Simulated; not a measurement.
# GdNi2 (Fd-3m): from the first guess to the electronic structure, part 4 of 4

Task: find the zero-pressure cell of GdNi2 (Fd-3m) and describe its electrons.

DFT PBE, scalar-relativistic, plane waves, PAW.

## Step 6: A single point with the electronic structure

Contents of input.yaml:

```yaml
crystal:
  lattice:
    - [0.0, 3.6043678356, 3.6043678356]
    - [3.6043678356, 0.0, 3.6043678356]
    - [3.6043678356, 3.6043678356, 0.0]
  atoms:
    - { symbol: Gd, position: [0.0, 0.0, 0.0], spin: 7.65 }
    - { symbol: Gd, position: [0.25, 0.25, 0.25], spin: 7.65 }
    - { symbol: Ni, position: [0.625, 0.625, 0.625], spin: -0.05 }
    - { symbol: Ni, position: [0.125, 0.625, 0.625], spin: -0.05 }
    - { symbol: Ni, position: [0.625, 0.125, 0.625], spin: -0.05 }
    - { symbol: Ni, position: [0.625, 0.625, 0.125], spin: -0.05 }
basis:
  ecutwfc: 420
  ecutrho_ratio: 4
kpoints:
  mp_grid: { grid: [10, 10, 10] }
  band_path:
    path:
      - [[0.0, 0.0, 0.0], [0.5, 0.0, 0.5], [0.625, 0.25, 0.625]]
      - [[0.375, 0.375, 0.75], [0.0, 0.0, 0.0], [0.5, 0.5, 0.5], [0.5, 0.25, 0.75], [0.5, 0.0, 0.5]]
    npoints: 14
hamiltonian:
  xc: pbe
scf:
  occupations: { method: gaussian, width: 0.05 }
  lower_state_search: "off"
  n_extra_bands: 45
output:
  forces: true
  stress: true
  eigenvalues: true
  populations: true
  hubbard: { sites: [{ species: Gd, l: f }] }
  dos: { projected: true, de: 0.02, nscf_kmesh: { grid: [15, 15, 15] } }
  bader: true
magnetization:
  spin_polarized: true
checkpoint:
  read: start.run
  write: ck
  compress: false
  write_wavefunctions: false
  write_every: 100000
```

start.run is the folder with the converged state of an earlier run on this cell.

Launch:

```sh
> dft run input.yaml --threads 4 --pin off --max-ram 10240MiB --backend cpu --events-out ev --progress --plain --runs-dir out
```

Output:

```text
Warning: checkpoint.read: spin seed differs: saved 13bd7f2fd9b4…, current eccab68aa8e5…; the loaded state replaces the seed-built initial guess (but the starting_ns of a DFT+U solve that opens without the state's occupation matrices), so the run may converge into the producing seed's basin, or, where the symmetry group that follows from this deck's starting moments and starting_ns does not hold the saved magnetisation, lose that magnetisation at its first build. Where atoms have moved since the state was saved, this difference can also decide whether moments are moved with them. A self-consistent run of this deck without the state starts from its starting moments and, under a DFT+U term, its starting_ns
Warning: RAYON_NUM_THREADS=4 ignored (pool sized by the plan → 4); use --threads N
Gd: projections on atomic orbitals take those of the free atom [Kr 4d10] 4f7 5s2 5p6 5d1 6s2, of charge +0.00 (hamiltonian.pseudopotentials.projection_atoms); the dataset's partial waves leave at most 2.5e-4 of an orbital's norm unspanned inside its sphere
scf.n_extra_bands = 45 over 54 filled bands (N_el = 108.0): the run solves 99 bands
Engine: dft, x86_64-unknown-linux-gnu
Pseudopotentials: kind: paw
Pseudopotential: Gd, paw, valence charge 18, recommended cutoff 420 eV (normal), Gd.paw
Pseudopotential: Ni, paw, valence charge 18, recommended cutoff 420 eV (normal), Ni.paw
Functional definition: PBE
  parameter kappa = 0.804
  parameter beta = 0.06672455060314922
  exchange = pbe_x(kappa = kappa, mu = beta*pi^2/3)
  correlation = pbe_c(beta = beta)
Crystal: 6 atoms, lattice volume = 93.652 Å³
Basis set: ecut = 420 eV, 1837 PW (Γ), exchange–correlation on 72×72×72 points (8 copies of the dense FFT grid, shifted against one another)
Bands: 99, of which v1, the nominal top of the filled ones, is band 54 counted from 1 (53 counted from 0)
Symmetry: 48 space group operations
Space group: Fd-3m (ITA 227), of the structure as read, at distance tolerance 4.5e-5 Å
Magnetic group: BNS 227.128 (UNI 1630), of the structure as read, at distance tolerance 4.5e-5 Å
k-points: 47 of 1000
Non-local potential: Gd, projectors of the file, l = 0: 3, l = 1: 2, l = 2: 2, l = 3: 3
Non-local potential: Ni, projectors of the file, l = 0: 3, l = 1: 2, l = 2: 3, l = 3: 1
PAW form: soft (Blöchl's): semilocal exchange-correlation on the pseudo side does not see the compensation charge
PAW one-centre angular grid: Gd, 590 points (default); XC on 64 Gauss nodes
PAW one-centre angular grid: Ni, 590 points (default); XC on 64 Gauss nodes
Initial density: read from a saved state, or passed on in memory by an earlier SCF of this step, an earlier step, the calling program or the single point that the run made first
Stability of the state it starts from, as read at its close in the collinear treatment: not read negative (Ritz values of 1 − χ₀K, real part plus size of imaginary part, from 0.39 to 0.42, by its mixing steps under the symmetry group of the SCF that read it); its run was given moments
Starting moments: Σ|m| = 15.5 μB on 6 of 6 sites; this step starts from the density that it was given
Initial wavefunctions: pseudopotential atomic-orbital guess
Functional: x = pbe(κ = 0.804, μ = 0.2195149727645171), c = pbe(β = 0.06672455060314922)
iter 1 solved again at ethr=7.71e-9 eV; its pass at ethr=3.10e-3 eV (dr2=8.32e-6 eV) is discarded
SCF iter   1: F=—  HF=-42025.821880 eV  |F-HF|=—  |Δ(HF+E_count)|=         —  Δρ=2.65e-6 (↑2.65e-6 ↓2.40e-6)  dr2=1.73e-8  dr2_m=6.91e-11  M=14.056 μB ∫|m|=14.357 μB  β_m=0.30  ethr=7.71e-9  ⟨swp⟩=5.0  Hψ=73382  notcnv=0  defer=1
preconditioner: auto → Kerker (q_TF=auto, 2.794 Å⁻¹)  [metal: Δε(μ)=0.017 eV  Ē_g=16.067 eV  σ=0.050 eV  W_gap=0.19  n_scr=26 (ndim 8)  ℏωp=32.6 eV  f_vac=0.000  D(μ)=2.32/eV (n_scr^D=14)]
spin=Collinear: Kerker preconditioning applied to the charge; magnetization (m = ρ↑ − ρ↓) channel mixes plain (no charge-response kernel on spin).
SCF iter   2: F=-42025.821880 eV  HF=-42025.821880 eV  |F-HF|=2.29e-8  |Δ(HF+E_count)|=   6.87e-8  Δρ=3.17e-6 (↑2.42e-6 ↓3.17e-6)  dr2=2.33e-8  dr2_m=5.07e-10  M=14.056 μB ∫|m|=14.357 μB  ethr=1.60e-11  ⟨swp⟩=8.7  Hψ=33763  notcnv=0
SCF 1 converged in 2 iterations: F = -42025.821880 eV  dr2 = 2.33e-8
NSCF: frozen V_eff on 86 k-points
NSCF: frozen V_eff on 120 k-points
SCF converged after 2 iterations
Magnetization: 14.0556 μB (61.0278 up, 46.9722 down)
Absolute magnetization: 14.3568 μB (∫|ρ↑−ρ↓|, with the PAW one-centre terms)
Spin contamination: 0.0956 ħ² per cell (⟨S²⟩ above its minimum at these occupations)
Per-site moments (μB) at R_I (Å): [(6.958787983600512, 1.2327908708270303), (6.95878798360051, 1.2327908708270303), (-0.03506020156686656, 1.0513275871079184), (-0.03506020156686708, 1.0513275871079184), (-0.03506020156686701, 1.0513275871079184), (-0.03506020156686781, 1.0513275871079184)]
Free energy (F): -42025.821880 eV
Harris-Foulkes:  -42025.821880 eV  (|F-HF|=2.29e-8)
Internal energy: -42025.818975 eV  (E = F + TS)
E sigma→0 (E₀):  -42025.820427 eV
Entropy (-TS):   -0.002904 eV (-0.484 meV/atom)
Fermi energy:    17.270368 eV
--- Per-component energies (eV) ---
  E_band       = -1057.767140
  E_kinetic    = 1945.380197
  E_local      = -18863.922354  (includes V_loc(G=0)·N_el)
  E_nonlocal   = 3122.236654
  E_hartree    = 8002.019760
  E_xc         = -808.845038
  E_vxc        = -947.410291  (∫ρ·V_xc dr)
  E_paw        = -19422.228155  (= ΣΔE_a)
  E_vpaw       = -2318.112597  (= ΣTr[D̂ρ^β])
  E_aug_tail   = 0.001895  (compensation charges beyond the density's cutoff)
  E_ewald      = -16000.461934
  E_smearing   = -0.002904  (= −TS)
  E_closure    = -0.000000  (closes the sum)
  Σ components = -42025.821880   (vs F -42025.821880, Δ=0.00e0)
--- Forces (eV/Å), atoms counted from 1 ---
  atom   1  Gd     0.00000000    -0.00000000     0.00000000
  atom   2  Gd     0.00000000    -0.00000000     0.00000000
  atom   3  Ni     0.00000000    -0.00000000    -0.00000000
  atom   4  Ni     0.00000000    -0.00000000    -0.00000000
  atom   5  Ni     0.00000000    -0.00000000     0.00000000
  atom   6  Ni     0.00000000    -0.00000000     0.00000000
  max |Σ_I F_I| component: 2.43e-17 eV/Å
--- Stress (GPa, compression-positive) ---
       -0.001768       0.000000      -0.000000
       -0.000000      -0.001768       0.000000
        0.000000       0.000000      -0.001768
  P = ⅓ Tr σ = -0.0018 GPa (-0.018 kbar)
--- Band table (eV; the first three rows and the last of 94) ---
  k-point 0 ↑: bands = ["-85.6922", "-85.6760", "-85.6760", "-85.6760", "-46.1770", "-46.1100", "-46.1100", "-46.1100", "-46.0897", "-46.0897", "-46.0412", "-46.0412", "-46.0412", "-46.0283", "-46.0283", "-46.0283", "-27.5289", "-27.2913", "-5.2753", "-5.2753", "-5.2753", "-4.6258", "-4.6258", "-4.6258", "9.9653", "12.9303", "12.9303", "12.9303", "12.9466", "13.0126", "13.0126", "13.0126", "13.1486", "13.1486", "13.1486", "13.1660", "13.1784", "13.1784", "13.1784", "13.7876", "13.9833", "13.9833", "13.9833", "14.8628", "14.8628", "14.9647", "14.9647", "14.9647", "15.8777", "15.8777", "16.2390", "16.2390", "16.2390", "16.2890", "16.2890", "16.2890", "16.3029", "16.3029", "17.1710", "17.1710", "17.1710", "17.2091", "17.2091", "17.2091", "17.9732", "18.7983", "18.7983", "18.7983", "23.0457", "23.0457", "24.2782", "24.5018", "24.5018", "24.5018", "26.9773", "26.9773", "26.9773", "27.8005", "27.8005", "27.8005", "29.6356", "30.0626", "30.0626", "30.3163", "30.3163", "30.3163", "35.0740", "35.0740", "35.0740", "36.7063", "36.7063", "38.1515", "39.3299", "39.3299", "39.3299", "39.4213", "39.4213", "39.4213", "39.8043"]
  k-point 1 ↑: bands = ["-85.6919", "-85.6763", "-85.6760", "-85.6760", "-46.1748", "-46.1094", "-46.1090", "-46.1090", "-46.0892", "-46.0892", "-46.0423", "-46.0423", "-46.0412", "-46.0311", "-46.0287", "-46.0287", "-27.5246", "-27.2957", "-5.2835", "-5.2835", "-5.2757", "-4.6283", "-4.6169", "-4.6169", "10.0843", "12.9321", "12.9321", "12.9343", "12.9502", "13.0112", "13.0192", "13.0192", "13.1365", "13.1365", "13.1423", "13.1606", "13.1789", "13.1799", "13.1799", "13.8074", "13.9626", "13.9626", "14.0137", "14.8809", "14.8809", "14.8951", "14.9427", "14.9427", "15.8290", "15.8290", "16.1793", "16.2140", "16.2140", "16.2874", "16.2910", "16.2910", "16.4272", "16.4272", "16.9441", "16.9441", "16.9879", "17.2091", "17.4856", "17.5136", "17.5136", "18.7706", "18.7706", "19.3447", "22.9650", "22.9650", "24.4123", "24.5462", "24.5462", "24.8815", "25.7930", "26.4984", "26.4984", "27.8637", "27.8637", "28.3744", "30.2516", "30.2516", "30.4144", "30.4208", "30.7050", "30.7050", "34.5461", "34.5682", "34.5682", "37.2718", "37.2718", "38.1036", "38.1223", "38.4533", "38.4533", "38.7687", "39.1698", "39.1698", "39.5541"]
  k-point 2 ↑: bands = ["-85.6910", "-85.6771", "-85.6760", "-85.6760", "-46.1688", "-46.1074", "-46.1065", "-46.1065", "-46.0874", "-46.0874", "-46.0458", "-46.0458", "-46.0412", "-46.0393", "-46.0296", "-46.0296", "-27.5124", "-27.3081", "-5.3038", "-5.3038", "-5.2794", "-4.6317", "-4.5944", "-4.5944", "10.4260", "12.9354", "12.9354", "12.9414", "12.9602", "13.0074", "13.0385", "13.0385", "13.1102", "13.1102", "13.1199", "13.1550", "13.1756", "13.1756", "13.1803", "13.8051", "13.9226", "13.9226", "14.1216", "14.7037", "14.9149", "14.9149", "14.9467", "14.9467", "15.7543", "15.7543", "15.9621", "16.0207", "16.0207", "16.2832", "16.2956", "16.2956", "16.4181", "16.5042", "16.5042", "17.1445", "17.1445", "17.1561", "17.2090", "17.7725", "17.7725", "18.7145", "18.7145", "20.0483", "22.7688", "22.7688", "24.1692", "24.7184", "24.7184", "24.7931", "25.6146", "25.6146", "26.0478", "27.9152", "27.9152", "28.6870", "30.3017", "30.3017", "30.7313", "31.5330", "31.5330", "32.0384", "33.3479", "34.2021", "34.2021", "36.6198", "36.7359", "37.4030", "37.4030", "38.3655", "38.3655", "38.8836", "38.8836", "38.9708", "40.1269"]
  k-point 46 ↓: bands = ["-85.7250", "-85.7250", "-85.7169", "-85.7169", "-46.1630", "-46.1630", "-46.1298", "-46.1298", "-46.1132", "-46.1132", "-46.1110", "-46.1110", "-46.0926", "-46.0926", "-46.0797", "-46.0797", "-24.3483", "-24.3483", "-3.3270", "-3.3270", "-2.7574", "-2.7574", "-2.1553", "-2.1553", "12.8126", "12.8126", "14.3267", "14.3267", "14.6202", "14.6202", "14.8235", "14.8235", "15.0326", "15.0326", "15.1867", "15.1867", "15.4414", "15.4414", "15.5280", "15.5280", "15.9334", "15.9334", "16.1225", "16.1225", "16.5039", "16.5039", "17.3135", "17.3135", "18.0594", "18.0594", "18.0953", "18.0953", "18.1524", "18.1524", "18.2394", "18.2394", "18.3614", "18.3614", "18.3752", "18.3752", "18.4033", "18.4033", "19.2000", "19.2000", "19.8423", "19.8423", "20.7879", "20.7879", "22.2056", "22.2056", "22.6475", "22.6475", "25.8704", "25.8704", "27.1250", "27.1250", "28.3030", "28.3030", "29.1111", "29.1111", "31.5200", "31.5200", "33.0997", "33.0997", "33.6730", "33.6730", "34.6806", "34.6806", "35.0289", "35.0289", "35.2843", "35.2843", "37.6003", "37.6003", "39.2554", "39.2554", "40.9287", "40.9287", "41.7001"]
--- Löwdin populations: 6 sites ---
  site symbol       q [e]    m [muB]
     0     Gd     18.2565     7.1141
     1     Gd     18.2565     7.1141
     2     Ni     17.6769    -0.0419
     3     Ni     17.6769    -0.0419
     4     Ni     17.6769    -0.0419
     5     Ni     17.6769    -0.0419
  spilling = 0.007218 (of n_electrons = 108.000000)
--- Bader charges: 6 sites ---
  site symbol  charge [e]  shift [e]    m [muB]
     0     Gd      1.1902     0.0000     7.0386
     1     Gd      1.1902     0.0000     7.0386
     2     Ni     -0.5951     0.0000    -0.0054
     3     Ni     -0.5951     0.0000    -0.0054
     4     Ni     -0.5951     0.0000    -0.0054
     5     Ni     -0.5951     0.0000    -0.0054
  estimated error of the sums over rays = 2.6e-4 e
--- Occupation matrices: 2 shells (Löwdin-built; ε = 2.00e-2, provisional) ---
  Gd0 f_4F: site group Td (-43m)
  Gd0 f_4F up     Tr n = 6.9891  λ = 0.998 0.998 0.998 0.998 0.999 0.999 0.999  [7× z3 0.14 (T1 0.43) T1(0.43)]
  Gd0 f_4F dn     Tr n = 0.1542  λ = 0.015 0.021 0.021 0.021 0.025 0.025 0.025  [7× z3 0.14 (T1 0.43) T1(0.43)]
  Gd1 f_4F: site group Td (-43m)
  Gd1 f_4F up     Tr n = 6.9891  λ = 0.998 0.998 0.998 0.998 0.999 0.999 0.999  [7× z3 0.14 (T1 0.43) T1(0.43)]
  Gd1 f_4F dn     Tr n = 0.1542  λ = 0.015 0.021 0.021 0.021 0.025 0.025 0.025  [7× z3 0.14 (T1 0.43) T1(0.43)]
  Tr n, λ and their labels are of the run-group-symmetrised matrices; stabiliser: 48 of 96 elements of G0×{1,Θ} (closed), max defect 3.9e-15 at τ = 4.2e-3
```

Wall time 64 s (4 threads of Intel Xeon Platinum 8259CL at 2.50GHz (Skylake/Cascade Lake), shared host); peak memory 1.5 GiB.

This gives: volume 15.609 Å³/atom, pressure 0.00 GPa, metallic, moments in the atoms' spheres Gd 6.96 μB.

From the band file, the three levels under and over the Fermi level at the path's corners (eV, zero at the Fermi level):

```
point             filled           empty
  Γ ↑  -0.06 -0.06 -0.06  0.70 1.53 1.53
  X ↑  -0.87 -0.08 -0.08  1.23 1.23 1.97
  U ↑  -0.81 -0.65 -0.24  0.36 0.87 1.63
  K ↑  -0.81 -0.65 -0.24  0.36 0.87 1.63
  L ↑  -0.80 -0.80 -0.06  0.49 0.49 0.78
  W ↑  -0.69 -0.05 -0.05  1.24 1.24 1.68
  Γ ↓  -0.10 -0.10 -0.10  0.30 0.30 0.30
  X ↓  -0.93 -0.92 -0.92  0.12 0.12 0.73
  U ↓  -0.87 -0.69 -0.18  0.46 0.72 0.79
  K ↓  -0.87 -0.69 -0.18  0.46 0.72 0.79
  L ↓  -0.84 -0.84 -0.10  0.19 0.38 0.38
  W ↓  -1.17 -0.75 -0.75  0.03 0.03 0.80
```

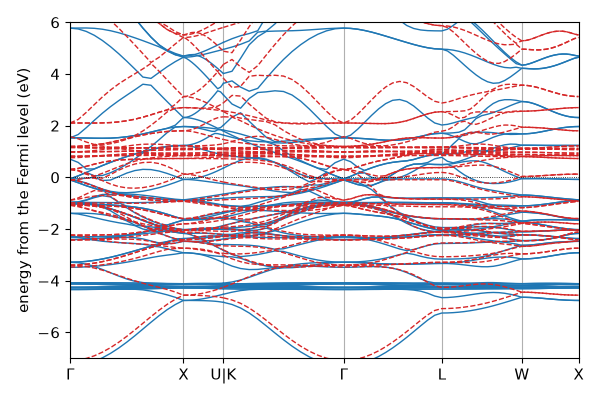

Bands along the path; spin up solid blue, spin down dashed red. Levels are joined in order of energy over 14 intervals a leg, so crossings can look like kinks. Deeper bands lie below the window.

States per cell in windows of 1 eV (zero at the Fermi level), total and by projection:

```
from  to     up  down  Ni 3d  Gd 4f  Gd 5d  Ni 4s
  -7  -6   0.20  0.15   0.01   0.00   0.01   0.20
  -6  -5   0.56  0.46   0.07   0.01   0.11   0.61
  -5  -4  14.62  0.85   0.38  13.49   0.59   0.82
  -4  -3   2.45  2.02   2.19   0.32   0.96   0.56
  -3  -2   6.55  6.95  11.44   0.17   1.04   0.36
  -2  -1   7.54  8.42  13.57   0.16   1.25   0.40
  -1   0   5.04  4.07   7.77   0.12   0.66   0.12
   0   1   2.32  7.34   1.71   5.36   1.79   0.15
   1   2   3.30  9.81   1.39   7.93   2.89   0.39
   2   3   0.81  2.73   0.47   0.23   2.06   0.29
   3   4   1.08  1.03   0.24   0.06   1.12   0.13
   4   5   1.16  0.75   0.16   0.03   1.34   0.13
   5   6   1.55  1.21   0.15   0.02   2.00   0.17
```

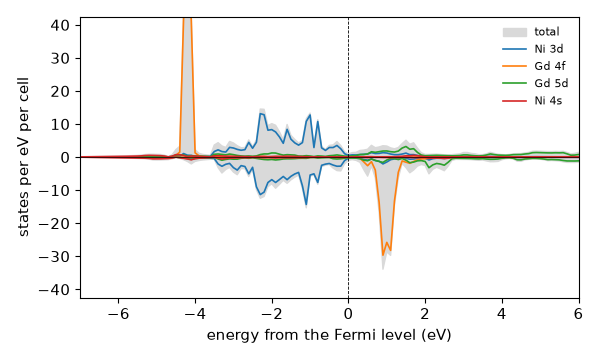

Total and projected density of states, spin up above the axis and spin down below, in bins of 0.1 eV; the range shown is -7 to 6 eV. The tallest peak, 50 states per eV at -4.2 eV, runs off the scale.

The projection uses the shells of the potentials' files: it has no valence p orbitals on Ni, so such weight is missing from the shares.

The shells' filling, with natural orbitals sorted by occupation:

```
         shell  channel  electrons  over 0.8  0.2 to 0.8  under 0.2
Gd 4f (atom 1)       up       6.99         7           0          0
Gd 4f (atom 1)     down       0.15         0           0          7
```

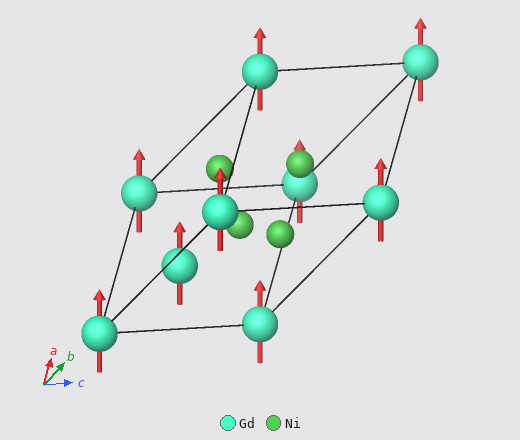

Spin moments on the atoms; the longest arrow is 6.96 μB, and the direction is arbitrary without spin–orbit coupling.

## Step 7: Outcome

This closing draws on all 4 parts. Changes of volume or cell count from the first structure of part 1.

```
                 quantity                                                                      value
              space group                                                            Fd-3m (No. 227)
        conventional cell  a = 7.209 Å, b = 7.209 Å, c = 7.209 Å, α = 90.00°, β = 90.00°, γ = 90.00°
                   volume                                                             15.609 Å³/atom
                 pressure                                                                   0.00 GPa
                      gap                                                               none (metal)
states at the Fermi level    about 5.2 (mean within 0.5 eV; 1.7 at the level itself) per eV per cell
  spin moments in spheres                                                                 Gd 6.96 μB
            Bader charges                                                       Gd +1.19; Ni -0.60 e
```

What this shows: From the first run shown, the volume went from 15.21 to 15.61 Å³/atom (+2.7 %) in 3 runs, where the pressure is zero within 0.01 GPa. Only this one magnetic order is considered here. There is no gap at this level of theory; the largest share of the states at the Fermi level is Ni 3d (59 % of the projected weight). The Bader partition leaves Gd most positive, at +1.19 e. No U acts on the 4f shell, so its levels can lie too near the Fermi level. Spin–orbit coupling is left out, though the cell holds Gd; it splits the 4f levels.
